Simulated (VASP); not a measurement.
# Which native defect does NbSi2 form most easily?, part 5 of 7

Aim: formation energies of the vacancies and antisites of NbSi2, in the two limits of its composition. The start is a cell from a database of measured crystal structures.

VASP 6.6.1, plane waves and PAW; the level of theory is named at each step.

So far, formation energy of the neutral defect (eV): step 7 (energies of this defect, 35 atoms, defect vacancy, element …) 4.00.

**8. The defect cell, 35 atoms, defect Si vacancy**

This step: LDA; plane waves and PAW (Nb_pv, Si) (VASP 6.6.1).

System of this step: Nb12Si23. The cell holds 35 atoms: 12 Nb and 23 Si. Its edges and angles: a = 10.521 Å, b = 10.521 Å, c = 8.099 Å, α = 120.3°, β = 120.3°, γ = 102.9°. It derives from NbSi2. Nearest the centre at fractional (0.163, 0.243, 0.239): Si32 at 2.55 Å, Si19 at 2.55 Å, Nb6 at 2.60 Å, Nb9 at 2.60 Å, Si25 at 2.62 Å, Nb3 at 2.71 Å, Nb1 at 2.71 Å, Nb4 at 2.80 Å.

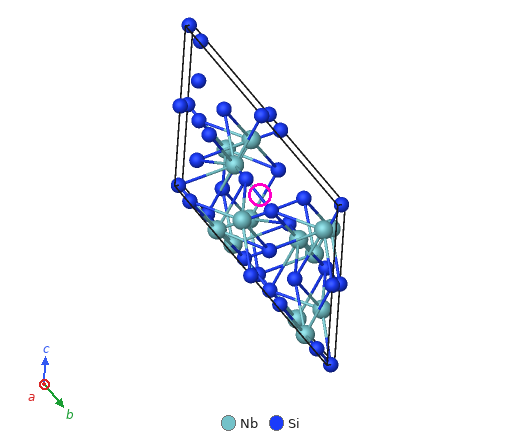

The cell of this step (niobium teal, silicon blue). A ring marks the centre wherever it is empty. Bonds to atoms that aren't drawn are left out. Some periodic images of atoms are drawn too.

File INCAR:

```
SYSTEM = Nb12Si23
PREC = Normal
ENCUT = 300
EDIFF = 1E-05
NELM = 120
ISMEAR = 1
SIGMA = 0.2
LREAL = Auto
ALGO = Fast
GGA = CA
NBANDS = 136
LASPH = .TRUE.
LORBIT = 11
LWAVE = .FALSE.
LCHARG = .TRUE.
KPAR = 4
NCORE = 2
IBRION = 2
NSW = 50
ISIF = 2
EDIFFG = -0.03
POTIM = 0.4
MAXMIX = 40
ISYM = 2
```

File POSCAR:

```
Nb12Si23
1.0
   -7.1237943943      4.1129246112      6.5598623299
    7.1237943943     -4.1129246112      6.5598623299
    2.3745981315      4.1129246112     -6.5598623299
Nb Si
12 23
Direct
    0.3333333300      0.0833333300      0.2500000000
    0.8333333300      0.5833333300      0.2500000000
    0.8333333300      0.0833333300      0.7500000000
    0.3333333300      0.5833333300      0.7500000000
    0.6666666700      0.6666666700      0.5000000000
    0.1666666700      0.1666666700      0.5000000000
    0.1666666700      0.6666666700      0.0000000000
    0.6666666700      0.1666666700      0.0000000000
    0.2500000000      0.5000000000      0.2500000000
    0.7500000000      0.0000000000      0.2500000000
    0.7500000000      0.5000000000      0.7500000000
    0.2500000000      0.0000000000      0.7500000000
    0.6630141400      0.7426949500      0.2390424200
    0.6630141400      0.2426949500      0.7390424200
    0.1630141400      0.7426949500      0.7390424200
    0.8369858600      0.4963474700      0.5000000000
    0.3369858600      0.9963474700      0.5000000000
    0.3369858600      0.4963474700      0.0000000000
    0.8369858600      0.9963474700      0.0000000000
    0.5906383900      0.6703191900      0.7609575800
    0.0906383900      0.1703191900      0.7609575800
    0.0906383900      0.6703191900      0.2609575800
    0.5906383900      0.1703191900      0.2609575800
    0.5036525300      0.4239717200      0.7609575800
    0.0036525300      0.9239717200      0.7609575800
    0.0036525300      0.4239717200      0.2609575800
    0.5036525300      0.9239717200      0.2609575800
    0.4963474700      0.8369858600      0.5000000000
    0.9963474700      0.3369858600      0.5000000000
    0.9963474700      0.8369858600      0.0000000000
    0.4963474700      0.3369858600      0.0000000000
    0.4093616100      0.3296808100      0.2390424200
    0.9093616100      0.8296808100      0.2390424200
    0.9093616100      0.3296808100      0.7390424200
    0.4093616100      0.8296808100      0.7390424200
```

File KPOINTS:

```
Automatic mesh
0
Gamma
5 5 5
0 0 0
```

Potentials, in the order of the species: Nb_pv and Si (LDA family, release 64).

Run with:

```sh
> mpirun -np 8 vasp_std
```

What it wrote:

```text
[... set-up lines as in an earlier step ...]
 entering main loop
       N       E                     dE             d eps       ncg     rms          rms(c)
DAV:   1     0.154123823707E+04    0.15412E+04   -0.75514E+04 17664   0.107E+03
DAV:   2    -0.122305862104E+03   -0.16635E+04   -0.16109E+04 17560   0.452E+02
DAV:   3    -0.291747527311E+03   -0.16944E+03   -0.15881E+03 23584   0.105E+02
DAV:   4    -0.301565615737E+03   -0.98181E+01   -0.95334E+01 22584   0.272E+01
DAV:   5    -0.301874569451E+03   -0.30895E+00   -0.30622E+00 23696   0.484E+00    0.852E+01
RMM:   6    -0.291009912469E+03    0.10865E+02   -0.47738E+01 20614   0.182E+01    0.281E+01
RMM:   7    -0.291286832299E+03   -0.27692E+00   -0.17408E+01 23047   0.753E+00    0.139E+01
RMM:   8    -0.290736122936E+03    0.55071E+00   -0.13062E+00 20343   0.314E+00    0.113E+01
RMM:   9    -0.290668834623E+03    0.67288E-01   -0.18054E+00 20453   0.283E+00    0.387E+00
RMM:  10    -0.290605752890E+03    0.63082E-01   -0.31687E-01 18312   0.228E+00    0.757E-01
RMM:  11    -0.290614033606E+03   -0.82807E-02   -0.11009E-01 21950   0.724E-01    0.131E+00
RMM:  12    -0.290613107849E+03    0.92576E-03   -0.21055E-02 23386   0.355E-01    0.828E-01
RMM:  13    -0.290608924045E+03    0.41838E-02   -0.39945E-02 21156   0.456E-01    0.297E-01
RMM:  14    -0.290609243246E+03   -0.31920E-03   -0.53941E-03 23339   0.167E-01    0.164E-01
RMM:  15    -0.290608995142E+03    0.24810E-03   -0.68546E-04 19154   0.783E-02    0.867E-02
RMM:  16    -0.290608970913E+03    0.24229E-04   -0.46952E-04 17604   0.408E-02    0.610E-02
RMM:  17    -0.290608980865E+03   -0.99521E-05   -0.19328E-04 18161   0.261E-02    0.517E-02
RMM:  18    -0.290608985844E+03   -0.49784E-05   -0.52801E-05 12949   0.144E-02
   1 F= -.29060899E+03 E0= -.29061228E+03  d E =-.290609E+03
 curvature:   0.00 expect dE= 0.000E+00 dE for cont linesearch  0.000E+00
 trial: gam= 0.00000 g(F)=  0.135E+00 g(S)=  0.000E+00 ort = 0.000E+00 (trialstep = 0.100E+01)
 search vector abs. value=  0.135E+00
 bond charge predicted
       N       E                     dE             d eps       ncg     rms          rms(c)
DAV:   1    -0.290632888776E+03   -0.23908E-01   -0.62346E+00 19232   0.105E+01    0.104E+00
RMM:   2    -0.290695423102E+03   -0.62534E-01   -0.77660E-01 19012   0.341E+00    0.151E+00
RMM:   3    -0.290714633446E+03   -0.19210E-01   -0.17182E-01 22030   0.170E+00    0.728E-01
RMM:   4    -0.290717239466E+03   -0.26060E-02   -0.35256E-02 22866   0.612E-01    0.773E-01
RMM:   5    -0.290717138819E+03    0.10065E-03   -0.96897E-03 21764   0.392E-01    0.520E-01
RMM:   6    -0.290717109019E+03    0.29800E-04   -0.36088E-03 20621   0.188E-01    0.374E-01
RMM:   7    -0.290717129714E+03   -0.20695E-04   -0.11324E-03 23316   0.119E-01    0.253E-01
RMM:   8    -0.290717014425E+03    0.11529E-03   -0.88120E-04 20934   0.802E-02    0.171E-01
RMM:   9    -0.290717039515E+03   -0.25090E-04   -0.25717E-04 22352   0.406E-02    0.997E-02
RMM:  10    -0.290717040134E+03   -0.61902E-06   -0.44324E-05 12226   0.189E-02
   2 F= -.29071704E+03 E0= -.29072051E+03  d E =-.108054E+00
[... from here on, the cycles between the ionic steps are left out ...]
   3 F= -.29077921E+03 E0= -.29078266E+03  d E =-.170219E+00
   4 F= -.29082096E+03 E0= -.29082421E+03  d E =-.417521E-01
   5 F= -.29082780E+03 E0= -.29083093E+03  d E =-.485988E-01
   6 F= -.29083757E+03 E0= -.29084059E+03  d E =-.976936E-02
   7 F= -.29083926E+03 E0= -.29084222E+03  d E =-.114606E-01
   8 F= -.29084152E+03 E0= -.29084443E+03  d E =-.225402E-02
   9 F= -.29084175E+03 E0= -.29084465E+03  d E =-.248874E-02
 curvature:  -1.41 expect dE=-0.966E-03 dE for cont linesearch -0.880E-06
 trial: gam= 0.37778 g(F)=  0.685E-03 g(S)=  0.000E+00 ort = 0.402E-04 (trialstep = 0.174E+01)
 search vector abs. value=  0.109E-02
 bond charge predicted
       N       E                     dE             d eps       ncg     rms          rms(c)
DAV:   1    -0.290840622194E+03    0.11352E-02   -0.13961E-01 18064   0.160E+00    0.201E-01
RMM:   2    -0.290842078429E+03   -0.14562E-02   -0.17575E-02 19028   0.509E-01    0.133E-01
RMM:   3    -0.290842413862E+03   -0.33543E-03   -0.35112E-03 19929   0.258E-01    0.895E-02
RMM:   4    -0.290842501169E+03   -0.87308E-04   -0.98935E-04 22956   0.100E-01    0.769E-02
RMM:   5    -0.290842510110E+03   -0.89403E-05   -0.19881E-04 19265   0.575E-02    0.738E-02
RMM:   6    -0.290842513105E+03   -0.29956E-05   -0.60277E-05 14994   0.263E-02
  10 F= -.29084251E+03 E0= -.29084540E+03  d E =-.759671E-03
 trial-energy change:   -0.000760  1 .order   -0.000741   -0.001218   -0.000265
 step:   2.2215(harm=  2.2215)  dis= 0.00360  next Energy=  -290.842531 (dE=-0.778E-03)
 reached required accuracy - stopping structural energy minimisation
```

The job ended after 15 min (8 MPI ranks of Intel Xeon 6975P-C (Granite Rapids), shared host; peak memory 5.1 GiB; 1.9 h of CPU time).

OUTCAR, selected parts (step 8):

```text
   k-points           NKPTS =     63   k-points in BZ     NKDIM =     63   number of bands    NBANDS=    136

   NELECT =     224.0000    total number of electrons

 E-fermi :   8.4968

 k-point     1 :       0.0000    0.0000    0.0000
  band No.  band energies     occupation
    ...
    109       7.9331      2.00050
    110       8.0479      2.00671
    111       8.1648      2.04063
    112       8.3502      1.94186
    113       8.5466      0.59306
    114       8.5658      0.45279
    115       8.7683     -0.06642
    116       9.0932     -0.00021
    117       9.4552     -0.00000
    118       9.5549     -0.00000
    ...

  Total       -2.4020513     -2.1185710     -3.8144468     -0.4593486      1.1310206     -0.6987687
  in kB       -7.5087437     -6.6225923    -11.9238514     -1.4359107      3.5355380     -2.1843309
  external PRESSURE =      -8.6850625 kB  Pullay stress =       0.0000000 kB

 POSITION                                       TOTAL-FORCE (eV/Angst)
 -----------------------------------------------------------------------------------
     -1.19538      2.08365      1.10080        -0.003768      0.008619      0.003117
     -1.18281      2.06122      7.64956        -0.004287      0.000676      0.006547
     -3.54463      6.14414      1.08961         0.001127     -0.008300     -0.004352
      3.62407      2.08931      1.09670        -0.000284     -0.000149     -0.006500
      1.17010      2.06233      5.47341        -0.007320      0.003899     -0.002591
      1.16638      2.07377     -1.14033        -0.001582      0.001666     -0.005899
      3.54917     -2.04365      5.46721        -0.002201      0.001798      0.002802
     -3.56781      2.05989      5.46655        -0.009517      0.001636     -0.003344
      2.37170     -0.02085      3.30702         0.005674     -0.003542     -0.006437
      2.37464     -0.00697      9.82400         0.002871     -0.008593      0.005732
      0.00547      4.09944      3.29853         0.000059     -0.002199     -0.000655
      7.12116     -0.02631      3.28335        -0.000021     -0.005233     -0.002342
      1.12478      0.66474      7.65088         0.012380     -0.000876      0.002869
     -1.20520      4.78371      1.09960        -0.003542     -0.001255     -0.011018
      5.89800      0.64805      1.09256         0.006184      0.009007      0.000502
     -1.25060      3.46196      5.47663         0.000193      0.000727     -0.010473
      5.87926     -0.65901      5.46606        -0.004041      0.007651     -0.002677
      3.50488      3.46026     -1.08965        -0.002964      0.001712      0.009991
     -5.97809      3.49764      5.50817         0.005274      0.010044      0.016932
      2.38233      2.74462      3.28223         0.001596     -0.004759      0.005072
      2.38817      2.80608     -3.32028        -0.000500     -0.004617      0.000096
      4.73273     -1.30717      3.26256         0.000922     -0.009457     -0.003325
     -2.36255      2.78305      3.29344         0.001379     -0.013357     -0.004454
      1.22962      3.32737      1.11091         0.007316     -0.006502      0.009222
[...]
-----------------------------------------------------------------------------------
    total drift:                                0.002796      0.014046      0.011086

  FREE ENERGIE OF THE ION-ELECTRON SYSTEM (eV)
  ---------------------------------------------------
  free  energy   TOTEN  =      -290.8425131052 eV

  energy  without entropy=     -290.8511783779  energy(sigma->0) =     -290.84540153

[... 5 parts as in an earlier step ...]

[... 12 further parts left out ...]
```

Relaxation path:

| step | energy less that of the first step (eV) | largest force (eV/Å) |
| --- | --- | --- |
| 1 | 0.0000 | 0.7875 |
| 2 | -0.1081 | 0.5423 |
| 3 | -0.1702 | 0.3054 |
| 4 | -0.2120 | 0.1462 |
| 5 | -0.2188 | 0.1307 |
| 6 | -0.2286 | 0.0779 |
| 7 | -0.2303 | 0.0733 |
| 8 | -0.2325 | 0.0383 |
| 9 | -0.2328 | 0.0437 |
| 10 | -0.2335 | 0.0223 |

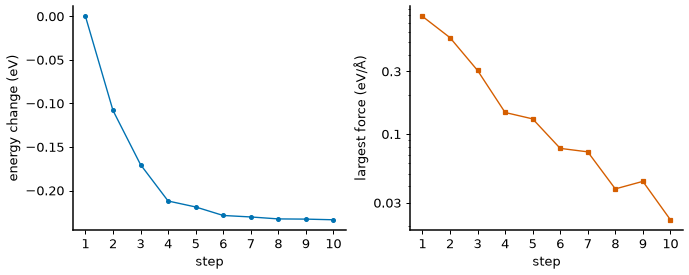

Energy and largest force along the relaxation.

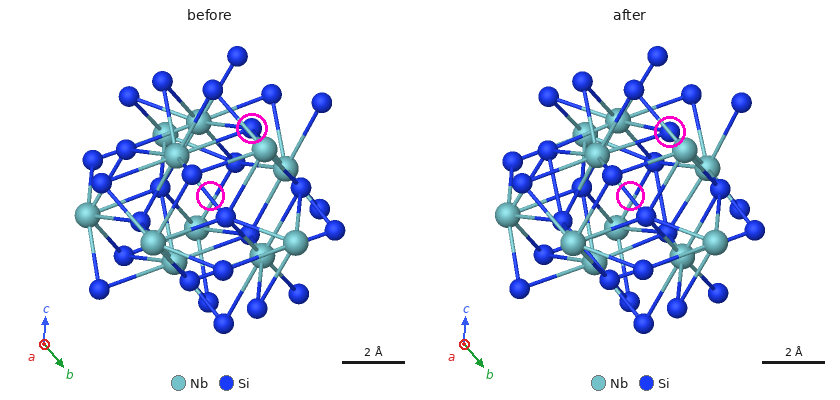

Before and after: the atoms that start within 5 Å of the centre. Si24, which moves most, is ringed if it is among them. A ring with no atom in it marks the empty centre.

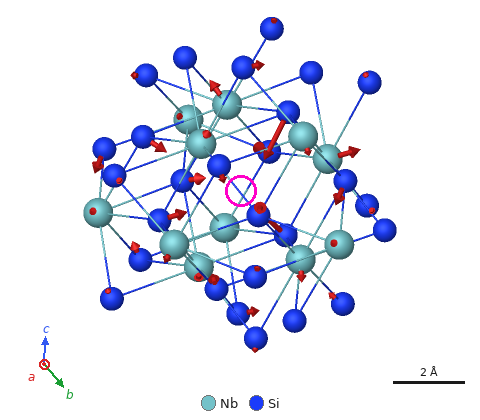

Displacements in the relaxation near the centre, exaggerated; the longest in the cell stands for 0.13 Å. A ring marks the centre wherever it is empty.

The atoms that moved most (Å):

```
atom      dx      dy      dz  length
Si24  -0.010  -0.130   0.018   0.132
Si26  -0.117   0.056  -0.018   0.131
Si29  -0.068   0.022   0.020   0.074
 Nb4   0.062   0.033   0.003   0.070
Si25   0.053   0.030   0.004   0.061
Si32   0.038  -0.001  -0.046   0.060
Si19   0.010   0.040   0.042   0.059
Si20   0.008  -0.057   0.002   0.058
```

The relaxed structure:

```xyz
35
Lattice="-7.1238 4.1129 6.5599 7.1238 -4.1129 6.5599 2.3746 4.1129 -6.5599" Properties=species:S:1:pos:R:3 pbc="T T T"
Nb   -1.1954    2.0837    1.1008
Nb   -1.1828    2.0612    7.6496
Nb   -3.5446    6.1441    1.0896
Nb    3.6241    2.0893    1.0967
Nb    1.1701    2.0623    5.4734
Nb    1.1664    2.0738   -1.1403
Nb    3.5492   -2.0437    5.4672
Nb   -3.5678    2.0599    5.4665
Nb    2.3717   -0.0208    3.3070
Nb   -4.7492    4.1060    3.2641
Nb    0.0055    4.0994    3.2985
Nb   -0.0026    4.0866   -3.2765
Si    1.1248    0.6647    7.6509
Si   -1.2052    4.7837    1.0996
Si    5.8980    0.6481    1.0926
Si   -1.2506    3.4620    5.4766
Si    5.8793   -0.6590    5.4661
Si    1.1303   -0.6527    5.4702
Si    1.1457   -0.6153   12.0680
Si    2.3823    2.7446    3.2822
Si    2.3882    2.8061   -3.3203
Si    4.7327   -1.3072    3.2626
Si   -2.3625    2.7830    3.2934
Si    1.2296    3.3274    1.1109
Si    8.4161   -0.6253    1.0971
Si    3.4969   -0.5994    1.0756
Si    3.6443   -0.6397    7.6487
Si    3.5909    0.6807    5.4519
Si   -3.5777    4.7906    5.4865
Si   -1.1042    0.6563   12.0716
Si   -1.1272    0.6611    5.4549
Si    0.0379    1.3095    3.2338
Si   -0.0092    1.2977    9.8240
Si   -2.3756    5.4128    3.2897
Si    4.7545    1.3070    3.2805
```

This step gave:

* electronic steps: 93
* electrons: 224
* free energy (TOTEN): -290.8425 eV
* energy at zero smearing: -290.8454 eV
* Fermi energy: 8.497 eV

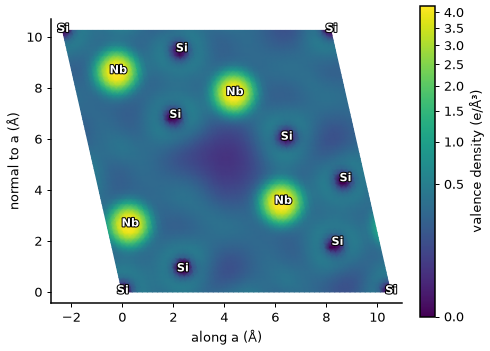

Valence density in the ab plane at fractional z = 0.239, through the centre, with atoms of Nb and Si within 0.45 Å of it. It is the smooth field of the valence electrons, not physical close to the nuclei. The colour scale is stretched toward low values.

The run ended after 10 ionic steps, 0.234 eV below its first step, once the forces on the free atoms met EDIFFG = -0.03.

The 10 first neighbours (Nb and Si) lie 2.68 Å from the site on average (2.55 to 2.80) in the perfect crystal and 2.65 Å on average after the relaxation (-0.9 %, spread from 2.49 to 2.87 Å).

**9. Energies of this defect, 35 atoms, defect vacancy, element Si**

This step: point defect, LDA; plane waves and PAW (VASP 6.6.1).

This step runs nothing: it gathers the runs above.

This step gave:

- formation energy of the neutral defect: 2.849 eV

Formation energy:

```csv
formation energy (eV),largest move (Å)
2.849,0.1317
```

The formation energy is the energy of the relaxed defect cell less that of the perfect cell, with each removed atom booked to its reference and each added atom taken from it.

References, in eV an atom: Nb -11.136 (crystal Im-3m) and Si -5.958 (crystal Fd-3m). They were run at the supercell's cutoff and functional, without U, and count each element from its own phase.

(Continued in part 6 of 7.)

[Lines on the potential files, build, host, timing and source positions are cut from VASP's logs without a mark.]

[Logs are printed without paths, hosts, clocks, repeated set-up lines and the standing remarks that a program may print on its own settings, such as how far it seeks lower states.]

[Hosts, paths, dates, database ids (printed as entryN), source tags and the programs' standing remarks are cut or masked in the printed files.]

[Runs that stopped without an error message from VASP are left out.]

[In band tables of VASP the shares of atoms and orbitals are scaled to a sum of 1 inside the atoms' spheres.]
